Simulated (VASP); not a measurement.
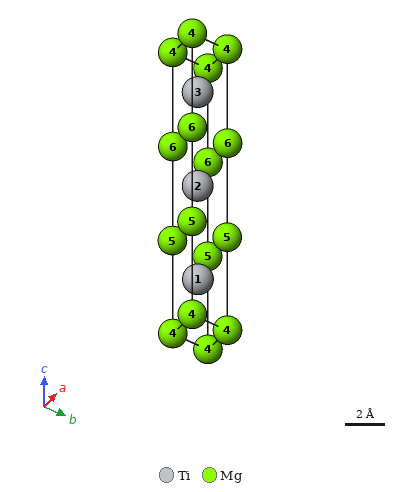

Figure 1. The structure (spheres-only view of the cell of the calculation, seen at an oblique angle; atoms are numbered from 1 in the order of the input).

Run report: MgTi, single-point calculation

The run: single-point calculation of MgTi (P1, 6 atoms in the cell). Method and program: Kohn-Sham DFT of a periodic cell, PBE, VASP PAW PBE potentials, recommended, no spin polarisation (VASP 6.6.1).

The structure derives from a Materials Project entry. It belongs to a series of runs on one base structure; here: scf = ALGO=Fast IMIX=4 AMIX=0.2 BMIX=1.0 MAXMIX=-45 NELMDL=-5 EDIFF=1e-06 NELM=100 empty=6; supercell [1, 1, 3], atoms moved at random by about 0.05 A.

INCAR:
```
SYSTEM = MgTi
ALGO = Fast
AMIX = 0.2
BMIX = 1.0
EDIFF = 1E-6
ENCUT = 520
GGA = PE
IMIX = 4
ISIF = 2
ISMEAR = 1
LASPH = .True.
LCHARG = .False.
LREAL = .False.
LWAVE = .False.
MAXMIX = -45
NBANDS = 27
NELM = 100
NELMDL = -5
PREC = Accurate
SIGMA = 0.1
```

KPOINTS:
```
k-points
0
Gamma
  7 7 2
  0 0 0
```

POSCAR:
```
MgTi
1.0
    2.8943431265      0.0000000000      0.0000000000
   -1.4471715632      2.5065746748      0.0000000000
    0.0000000000      0.0000000000     15.7767630000
Ti Mg
3 3
Direct
    0.6751650000      0.3431670000      0.1672950000
    0.6585770000      0.3441690000      0.5008490000
    0.6645790000      0.3402880000      0.8340270000
    0.0032190000      0.0003400000      0.0010400000
   -0.0086080000     -0.0019500000      0.3324170000
    0.0064450000      0.0004750000      0.6661110000
```

Run on 1 thread of Intel Xeon (Sapphire Rapids), 64 GiB of memory available, shared host.

Command:
```bash
cat potpaw_PBE.64/Ti_sv/POTCAR potpaw_PBE.64/Mg/POTCAR > POTCAR
mpirun -np 1 vasp_std > vasp.out
```

OSZICAR:
```
N       E                     dE             d eps       ncg     rms          rms(c)
DAV:   1     0.460662584031E+03    0.46066E+03   -0.21389E+04  2764   0.164E+03
DAV:   2     0.305301501071E+02   -0.43013E+03   -0.42434E+03  2721   0.490E+02
DAV:   3    -0.217739176305E+02   -0.52304E+02   -0.51173E+02  4654   0.142E+02
DAV:   4    -0.294893371041E+02   -0.77154E+01   -0.76553E+01  4197   0.460E+01
DAV:   5    -0.299219398160E+02   -0.43260E+00   -0.43229E+00  3959   0.101E+01    0.128E+01
RMM:   6    -0.274534878108E+02    0.24685E+01   -0.41954E+00  3666   0.156E+01    0.721E+00
RMM:   7    -0.280659935359E+02   -0.61251E+00   -0.11085E+01  4207   0.171E+01    0.895E+00
RMM:   8    -0.271350316842E+02    0.93096E+00   -0.13102E+00  4267   0.454E+00    0.430E+00
RMM:   9    -0.271158275330E+02    0.19204E-01   -0.32117E-01  4604   0.225E+00    0.427E+00
RMM:  10    -0.270817237701E+02    0.34104E-01   -0.10621E-01  4447   0.147E+00    0.415E+00
RMM:  11    -0.269341035567E+02    0.14762E+00   -0.20295E-01  4208   0.283E+00    0.312E+00
RMM:  12    -0.268343503524E+02    0.99753E-01   -0.59035E-01  4323   0.430E+00    0.127E+00
RMM:  13    -0.268642216719E+02   -0.29871E-01   -0.54053E-01  4160   0.407E+00    0.111E+00
RMM:  14    -0.268573545259E+02    0.68671E-02   -0.53575E-02  4433   0.125E+00    0.982E-01
RMM:  15    -0.268345271567E+02    0.22827E-01   -0.96260E-02  4306   0.178E+00    0.745E-01
RMM:  16    -0.268266231436E+02    0.79040E-02   -0.10151E-01  4282   0.169E+00    0.681E-01
RMM:  17    -0.268190948623E+02    0.75283E-02   -0.12953E-02  3703   0.911E-01    0.312E-01
RMM:  18    -0.268185355893E+02    0.55927E-03   -0.62951E-03  4067   0.425E-01    0.190E-01
RMM:  19    -0.268183170242E+02    0.21857E-03   -0.18551E-03  4618   0.262E-01    0.129E-01
RMM:  20    -0.268182199867E+02    0.97038E-04   -0.12532E-03  4528   0.157E-01    0.863E-02
RMM:  21    -0.268182580280E+02   -0.38041E-04   -0.45870E-04  4616   0.929E-02    0.819E-02
RMM:  22    -0.268182277034E+02    0.30325E-04   -0.41661E-04  4300   0.100E-01    0.408E-02
RMM:  23    -0.268182392697E+02   -0.11566E-04   -0.25811E-04  4386   0.657E-02    0.251E-02
RMM:  24    -0.268182456861E+02   -0.64164E-05   -0.12615E-04  3956   0.474E-02    0.171E-02
RMM:  25    -0.268182549414E+02   -0.92553E-05   -0.11773E-04  3943   0.382E-02    0.914E-03
RMM:  26    -0.268182596269E+02   -0.46855E-05   -0.74627E-05  3719   0.340E-02    0.244E-03
RMM:  27    -0.268182655827E+02   -0.59557E-05   -0.64818E-05  3539   0.252E-02    0.209E-03
RMM:  28    -0.268182690218E+02   -0.34392E-05   -0.38668E-05  3364   0.201E-02    0.198E-03
RMM:  29    -0.268182724891E+02   -0.34673E-05   -0.37721E-05  3216   0.164E-02    0.215E-03
RMM:  30    -0.268182747907E+02   -0.23016E-05   -0.24620E-05  2919   0.142E-02    0.255E-03
RMM:  31    -0.268182768371E+02   -0.20464E-05   -0.23139E-05  2645   0.124E-02    0.230E-03
RMM:  32    -0.268182782360E+02   -0.13989E-05   -0.15881E-05  2492   0.112E-02    0.255E-03
RMM:  33    -0.268182794817E+02   -0.12457E-05   -0.14870E-05  2822   0.108E-02    0.199E-03
RMM:  34    -0.268182803657E+02   -0.88402E-06   -0.11090E-05  2722   0.100E-02    0.160E-03
RMM:  35    -0.268182811882E+02   -0.82249E-06   -0.97644E-06  2778   0.954E-03
   1 F= -.26818281E+02 E0= -.26817651E+02  d E =-.189167E-02
```

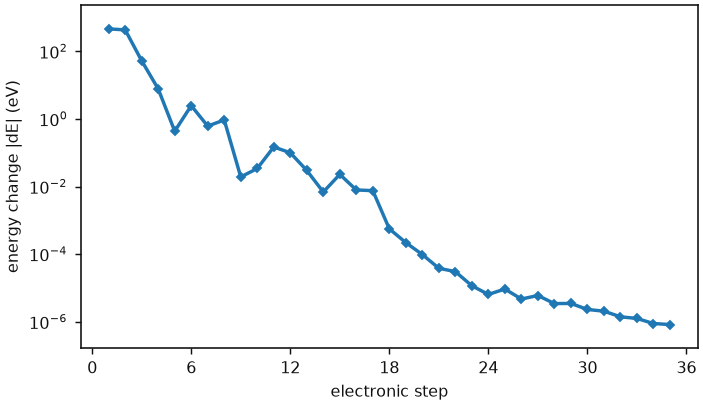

Figure 2. Convergence of the self-consistent field: energy change |dE| against the electronic step. It takes 35 electronic steps. The density is held fixed in the first few steps, and dE rises again when its update begins.

Parts of OUTCAR:
```
SYSTEM = MgTi
   AMIX = 0.2
   EDIFF = 1E-6
   ENCUT = 520
   GGA = PE
   IMIX = 4
   ISIF = 2
   ISMEAR = 1
   LASPH = .True.
   LREAL = .False.
   NELM = 100
   NELMDL = -5
   PREC = Accurate

 Found     50 irreducible k-points:

 Following reciprocal coordinates:
            Coordinates               Weight
  0.000000  0.000000  0.000000      1.000000
  0.142857  0.000000  0.000000      2.000000
  0.000000  0.142857  0.000000      2.000000
 -0.142857  0.142857  0.000000      2.000000
  0.285714 -0.000000  0.000000      2.000000
  0.000000  0.285714  0.000000      2.000000
   k-points           NKPTS =     50   k-points in BZ     NKDIM =     50   number of bands    NBANDS=     27
   number of dos      NEDOS =    301   number of ions     NIONS =      6
   total plane-waves  NPLWV =  69120
   dimension x,y,z NGX =    24 NGY =   24 NGZ =  120
   dimension x,y,z NGXF=    48 NGYF=   48 NGZF=  240
   ions per type =               3   3
   NGX,Y,Z   is equivalent  to a cutoff of  13.79, 13.79, 12.64 a.u.
   NGXF,Y,Z  is equivalent  to a cutoff of  27.57, 27.57, 25.29 a.u.
 SYSTEM =  MgTi
   PREC   = accura    normal or accurate (medium, high low for compatibility)
   ISTART =      0    job   : 0-new  1-cont  2-samecut
   ICHARG =      2    charge: 1-file 2-atom 10-const
   ISPIN  =      1    spin polarized calculation?
   LNONCOLLINEAR =      F non collinear calculations
   LSORBIT =      F    spin-orbit coupling
   LASPH  =      T    aspherical Exc in radial PAW
   ENCUT  =  520.0 eV  38.22 Ry    6.18 a.u.   5.38  5.38 29.33*2*pi/ulx,y,z
   NELM   =    100;   NELMIN=  2; NELMDL= -5     # of ELM steps
   EDIFF  = 0.1E-05   stopping-criterion for ELM
   LREAL  =      F    real-space projection
   EDIFFG = 0.1E-04   stopping-criterion for IOM
   NSW    =      0    number of steps for IOM
   IBRION =     -1    ionic relax: 0-MD 1-quasi-New 2-CG
   NFREE  =      0    steps in history (QN), initial steepest desc. (CG)
   ISIF   =      2    stress and relaxation
   ISYM   =      2    0-nonsym 1-usesym 2-fastsym
   POTIM  = 0.5000    time-step for ionic-motion
   TEBEG  =    0.0;   TEEND  =   0.0 temperature during run
   PSTRESS=    0.0 pullay stress
   NELECT =      42.0000    total number of electrons
   NUPDOWN=      -1.0000    fix difference up-down
   EMIN   =  10.00;   EMAX   =-10.00  energy-range for DOS
   EFERMI =   0.00;   METHOD = LEGACY
   ISMEAR =     1;   SIGMA  =   0.10  broadening in eV -4-tet -1-fermi 0-gaus
   EFERMI_NEDOS =   21; number of points for ismear=-14 and -15
   IALGO  =     68    algorithm
   IMIX   =      4    mixing-type and parameters
     AMIX     =   0.20;   BMIX     =  1.00
     AMIX_MAG =   0.80;   BMIX_MAG =  1.00
  volume/ion in A,a.u.               =      19.08       128.73
  Fermi-wavevector in a.u.,A,eV,Ry     =   1.172038  2.214831 18.689961  1.373673
  Thomas-Fermi vector in A             =   2.308473
   LORBIT       =      0    0 simple, 1 ext, 2 COOP (PROOUT), +10 PAW based schemes
   GGA     = PE    functional components
   LHFCALC =     F    Hartree Fock is set to
   AEXX    =    0.0000 exact exchange contribution
   IVDW    =     0    specifies the selected vdW correction
   LEPSILON=     F    determine dielectric tensor
   LRPA    =     F    only Hartree local field effects (RPA)
 non-spin polarized calculation
 RMM-DIIS sequential band-by-band and
 Methfessel and Paxton  Order N= 1 SIGMA  =   0.10
  energy-cutoff  :      520.00
  volume of cell :      114.46
 maximum number of plane-waves:      3155
 NGX is ok and might be reduce to    24
   NGX = 11   NGY = 11   NGZ = 59

 number of electron      41.9999998 magnetization

 Free energy of the ion-electron system (eV)
  ---------------------------------------------------
  ext. energy  EPLUGINS =         0.00000000
  ---------------------------------------------------
  free energy    TOTEN  =       -26.81828119 eV

  energy without entropy =      -26.81638952  energy(sigma->0) =      -26.81765063

 E-fermi :   5.2708     XC(G=0): -10.0613     alpha+bet :-11.8444

 val. band max:        5.2612898807   @ k =  -0.2857   0.1429   0.0000
 cond. band min:       5.2761572346   @ k =   0.0000   0.4286   0.5000
 fundamental gap:      0.0148673539
 Fermi energy:         5.2707581159

 k-point     1 :       0.0000    0.0000    0.0000
  band No.  band energies     occupation
      1     -51.5201      2.00000
      2     -51.5174      2.00000
      3     -51.5110      2.00000
      4     -27.8421      2.00000
      5     -27.8401      2.00000
      6     -27.8353      2.00000
      7     -27.4348      2.00000
      8     -27.4342      2.00000
      9     -27.4321      2.00000
     10     -27.4316      2.00000
     11     -27.4258      2.00000
     12     -27.4252      2.00000
     13      -1.4608      2.00000
     14      -0.8689      2.00000
     15      -0.8493      2.00000
     16       1.1564      2.00000
     17       1.1692      2.00000
     18       2.9386      2.00000
     19       3.9320      2.00000
     20       4.5851      2.00000
     21       4.5867      2.00000
     22       6.3829     -0.00000
     23       6.3835     -0.00000
     24       6.3845     -0.00000
     25       6.3858     -0.00000
     26       6.3867     -0.00000
     27       6.3883     -0.00000

 k-point     2 :       0.1429    0.0000    0.0000
  band No.  band energies     occupation
      1     -51.5044      2.00000
      2     -51.5017      2.00000
      3     -51.4953      2.00000
      4     -27.8271      2.00000
      5     -27.8251      2.00000
      6     -27.8202      2.00000
      7     -27.5349      2.00000
      8     -27.5322      2.00000
      9     -27.5258      2.00000
     10     -27.4574      2.00000
     11     -27.4547      2.00000
     12     -27.4485      2.00000
     13      -0.9487      2.00000
     14      -0.3889      2.00000
     15      -0.3706      2.00000
     16       1.6586      2.00000
     17       1.6700      2.00000
     18       3.4533      2.00000
     19       4.0146      2.00000
     20       4.8478      2.00000
     21       4.8492      2.00000
     22       6.0146     -0.00000
     23       6.0226     -0.00000
     24       6.0228     -0.00000
     25       6.7730     -0.00000
     26       6.7749     -0.00000
     27       6.7859     -0.00000

 k-point     3 :       0.0000    0.1429    0.0000
  band No.  band energies     occupation
      1     -51.5044      2.00000
      2     -51.5017      2.00000
      3     -51.4953      2.00000
      4     -27.8271      2.00000
      5     -27.8251      2.00000
      6     -27.8202      2.00000
      7     -27.5345      2.00000
      8     -27.5319      2.00000
      9     -27.5256      2.00000
     10     -27.4577      2.00000
     11     -27.4550      2.00000
     12     -27.4486      2.00000
     13      -0.9487      2.00000
     14      -0.3888      2.00000
     15      -0.3706      2.00000
     16       1.6586      2.00000
     17       1.6703      2.00000
     18       3.4533      2.00000
     19       4.0139      2.00000
     20       4.8471      2.00000
     21       4.8489      2.00000
     22       6.0148     -0.00000
     23       6.0227     -0.00000
     24       6.0239     -0.00000
     25       6.7713     -0.00000
     26       6.7745     -0.00000
     27       6.7774     -0.00000

 k-point     4 :      -0.1429    0.1429    0.0000
  band No.  band energies     occupation
      1     -51.5044      2.00000
      2     -51.5017      2.00000
      3     -51.4953      2.00000
      4     -27.8271      2.00000
      5     -27.8251      2.00000
      6     -27.8202      2.00000
      7     -27.5350      2.00000
      8     -27.5323      2.00000
      9     -27.5262      2.00000
     10     -27.4572      2.00000
     11     -27.4545      2.00000
     12     -27.4481      2.00000
     13      -0.9488      2.00000
     14      -0.3888      2.00000
     15      -0.3707      2.00000
     16       1.6582      2.00000
     17       1.6701      2.00000
     18       3.4532      2.00000
     19       4.0156      2.00000
     20       4.8482      2.00000
     21       4.8501      2.00000
     22       6.0142     -0.00000
     23       6.0211     -0.00000
     24       6.0230     -0.00000
     25       6.7732     -0.00000
     26       6.7780     -0.00000
     27       6.8028     -0.00000

 k-point     5 :       0.2857   -0.0000    0.0000
  band No.  band energies     occupation
      1     -51.4689      2.00000
      2     -51.4662      2.00000
      3     -51.4598      2.00000
      4     -27.7932      2.00000
      5     -27.7911      2.00000
      6     -27.7862      2.00000
      7     -27.7561      2.00000
      8     -27.7535      2.00000
      9     -27.7471      2.00000
     10     -27.5085      2.00000
     11     -27.5058      2.00000
     12     -27.4996      2.00000
     13       0.5043      2.00000
     14       0.9582      2.00000
     15       0.9730      2.00000
     16       2.8955      2.00000
     17       2.9031      2.00000
     18       4.1594      2.00000
     19       4.3139      2.00000
     20       5.0067      2.00121
     21       5.0093      2.00137
     22       5.7203     -0.00000
     23       5.8295     -0.00000
     24       5.8391     -0.00000
     25       6.6045     -0.00000
     26       6.6082     -0.00000
     27       7.5115      0.00000

 k-point     6 :       0.0000    0.2857    0.0000
  band No.  band energies     occupation
      1     -51.4689      2.00000
      2     -51.4662      2.00000
      3     -51.4598      2.00000
      4     -27.7932      2.00000
      5     -27.7911      2.00000
      6     -27.7861      2.00000
      7     -27.7557      2.00000
      8     -27.7532      2.00000
      9     -27.7471      2.00000
     10     -27.5088      2.00000
     11     -27.5061      2.00000
     12     -27.4998      2.00000
     13       0.5045      2.00000
     14       0.9584      2.00000
     15       0.9729      2.00000
     16       2.8958      2.00000
     17       2.9051      2.00000
     18       4.1571      2.00000
     19       4.3154      2.00000
     20       5.0050      2.00111
     21       5.0076      2.00126
     22       5.7180     -0.00000
     23       5.8288     -0.00000
     24       5.8353     -0.00000
     25       6.5963     -0.00000
     26       6.6072     -0.00000
     27       7.5442      0.00000

 [... further k-points ...]

------------------------ aborting loop because EDIFF is reached ----------------------------------------

  FORCE on cell =-STRESS in cart. coord.  units (eV):
  Direction    XX          YY          ZZ          XY          YZ          ZX
  --------------------------------------------------------------------------------------
  -------------------------------------------------------------------------------------
  Total        0.4950908      0.8012920     -0.3083409      0.1018007      0.0006815     -0.0050214
  in kB        6.9302183     11.2163824     -4.3161159      1.4249938      0.0095396     -0.0702894
  external PRESSURE =       4.6101616 kB  Pullay stress =       0.0000000 kB

 VOLUME and BASIS-vectors are now :
 -----------------------------------------------------------------------------
  energy-cutoff  :      520.00
  volume of cell :      114.46
      direct lattice vectors                 reciprocal lattice vectors
     2.894343126  0.000000000  0.000000000     0.345501537  0.199475406  0.000000000
    -1.447171563  2.506574675  0.000000000     0.000000000  0.398950811  0.000000000
     0.000000000  0.000000000 15.776763000     0.000000000  0.000000000  0.063384358

 POSITION                                       TOTAL-FORCE (eV/Angst)
 -----------------------------------------------------------------------------------
      1.45754      0.86017      2.63937        -0.011159     -0.021979     -0.036822
      1.40808      0.86269      7.90178         0.023648     -0.020977     -0.098544
      1.43106      0.85296     13.15825         0.023189     -0.011786     -0.027540
      0.00882      0.00085      0.01641        -0.006165      0.015354     -0.027142
      1.42508      2.50169      5.24446         0.007820      0.024577      0.105314
      0.01797      0.00119     10.50908        -0.037333      0.014810      0.084733
 -----------------------------------------------------------------------------------
    total drift:                               -0.000043      0.000043      0.001082

  FREE ENERGIE OF THE ION-ELECTRON SYSTEM (eV)
  ---------------------------------------------------
  free  energy   TOTEN  =       -26.8182811882 eV

  energy  without entropy=      -26.8163895192  energy(sigma->0) =      -26.81765063
```

CONTCAR:
```
MgTi
   1.00000000000000
     2.8943431264999999    0.0000000000000000    0.0000000000000000
    -1.4471715632000000    2.5065746748000000    0.0000000000000000
     0.0000000000000000    0.0000000000000000   15.7767630000000008
  Ti              Mg
     3     3
Direct
     0.6751649999999998    0.3431670000000011    0.1672950000000029
     0.6585770000000011    0.3441690000000008    0.5008490000000023
     0.6645790000000034    0.3402880000000010    0.8340269999999990
     0.0032190000000014    0.0003400000000013    0.0010400000000033
     0.9913919999999976    0.9980499999999992    0.3324169999999995
     0.0064449999999994    0.0004750000000016    0.6661110000000008

  0.00000000E+00  0.00000000E+00  0.00000000E+00
  0.00000000E+00  0.00000000E+00  0.00000000E+00
  0.00000000E+00  0.00000000E+00  0.00000000E+00
  0.00000000E+00  0.00000000E+00  0.00000000E+00
  0.00000000E+00  0.00000000E+00  0.00000000E+00
  0.00000000E+00  0.00000000E+00  0.00000000E+00
```

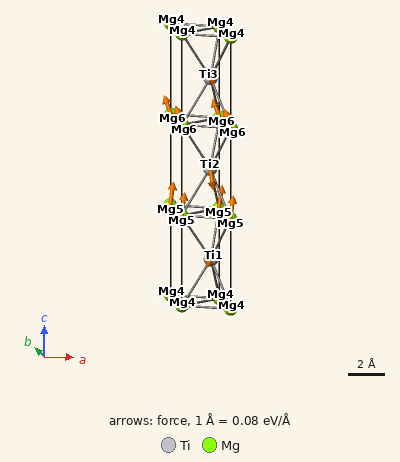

Figure 3. Forces on the atoms as orange arrows (ball-and-stick view of the cell of the calculation, seen slightly off an axis; atoms are numbered from 1 in the order of the input). The largest act on Mg5 (0.11 eV/Å); Ti2 (0.10 eV/Å); Mg6 (0.09 eV/Å); Ti1 (0.04 eV/Å), among others. The geometry is not a stationary point of this energy.

Summary:

| quantity | value |
| --- | --- |
| outcome | converged |
| space group (tolerance 0.01 Å) | P1 (1) |
| electrons treated | 42 |
| free energy | −26.8183 eV |
| Fermi energy | 5.271 eV |
| gap on the k-point mesh | none (metallic) |
| pressure | 0.46 GPa |
| largest force (length of the vector) | 0.108 eV/Å |
| wall time | 4.7 min |
| peak memory | 0.33 GiB |
